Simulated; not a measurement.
The system is NaFeO2, space group R-3m.

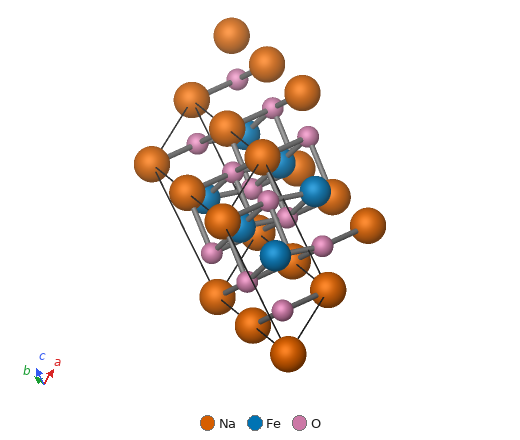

The structure (sodium orange, iron blue, oxygen pink). Bonds to atoms that aren't drawn are left out. 2×1×1 cells are drawn. Some periodic images of atoms are drawn too.

```cif
data_structure
_symmetry_space_group_name_H-M 'P 1'
_symmetry_Int_Tables_number 1
_cell_length_a 5.5900
_cell_length_b 11.1800
_cell_length_c 10.7647
_cell_angle_alpha 15.665
_cell_angle_beta 27.484
_cell_angle_gamma 31.330
_cell_volume 83.83
loop_
_atom_site_label
_atom_site_type_symbol
_atom_site_fract_x
_atom_site_fract_y
_atom_site_fract_z
_atom_site_occupancy
Na1 Na 0.00000 0.00000 0.00000 1
Na2 Na 0.00000 0.50000 0.00000 1
Fe3 Fe 0.50000 0.00000 0.50000 1
Fe4 Fe 0.50000 0.50000 0.50000 1
O5 O 0.77800 0.00000 0.77800 1
O6 O 0.77800 0.50000 0.77800 1
O7 O 0.22200 0.00000 0.22200 1
O8 O 0.22200 0.50000 0.22200 1
```

Method: PBEsol with U = 4.5 eV on Fe d; plane-wave spin-polarised DFT, collinear, default PAW files, self-consistent single point. Run with cutoff 420 eV, 10×5×10 k-mesh, Fermi-Dirac occupations, smearing width 0.05 eV, search for lower states off, initial order antiferro q=(0,1/2,1/2) +-, supercell matrix ([1, 0, 0], [0, 2, 0], [0, 1, 1]), starting moments 0 0 4 -4 0 0 0 0 μB. Functional: PBEsol with U = 4.5 eV on Fe d. The cell is a database entry; whether it is the phase that this substance takes at low temperature was not checked, so the results belong to this structure alone. The program's own search for lower states was off in the run that this rests on.

The database entry behind the starting cell differs from later determinations by our own check (an axis about 1.0 % short against later determinations), so it need not match the best structure at ambient conditions.

Question: Give the site moment at this level of theory.

Opposed moments of equal size cancel, so the cell has no net moment. Symmetry leaves 3 kinds of site among the 8 atoms, and equivalent atoms carry values of equal size. Of the site moment by atom, the largest in size is 3.83 μB, on Fe3.

Site moment by atom:

```tsv
atom	site moment (μB)
Na1	0.01
Na2	-0.01
Fe3	3.83
Fe4	-3.83
O5	-0.08
O6	0.08
O7	-0.08
O8	0.08
```

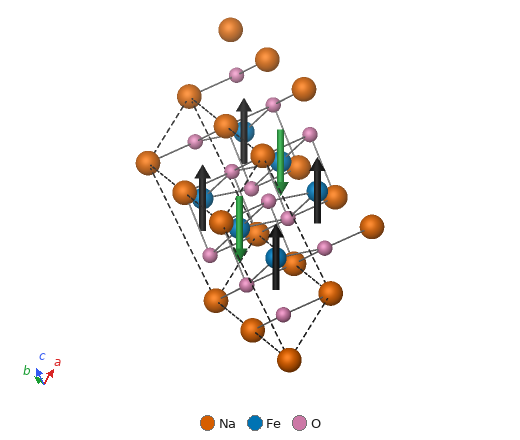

Site moment as arrows, the longest 3.83 μB. Up and down stand for the sign. Arrows give size and sign along the axis of quantisation, drawn up and down the page. The two directions have two colours.

The run (SCF, PBEsol+U, spin-polarised, NaFeO2, 8 atoms, k-mesh 10×5×10, cutoff 420 eV) took 9.4 s on 4 threads of Arm Neoverse V2, shared host.

[Logs and program files are shortened in this print: banners, set-up blocks, solver, clock and traceback lines can be left out without a mark of their own.]

[Logs are printed without paths, hosts, clocks, repeated set-up lines and the standing remarks that a program may print on its own settings, such as how far it seeks lower states.]

[Hosts, paths, dates, database ids (printed as entryN), source tags and the programs' standing remarks are cut or masked in the printed files.]

[Where a cell is said to come from a database of computed structures, the database is the Materials Project.]
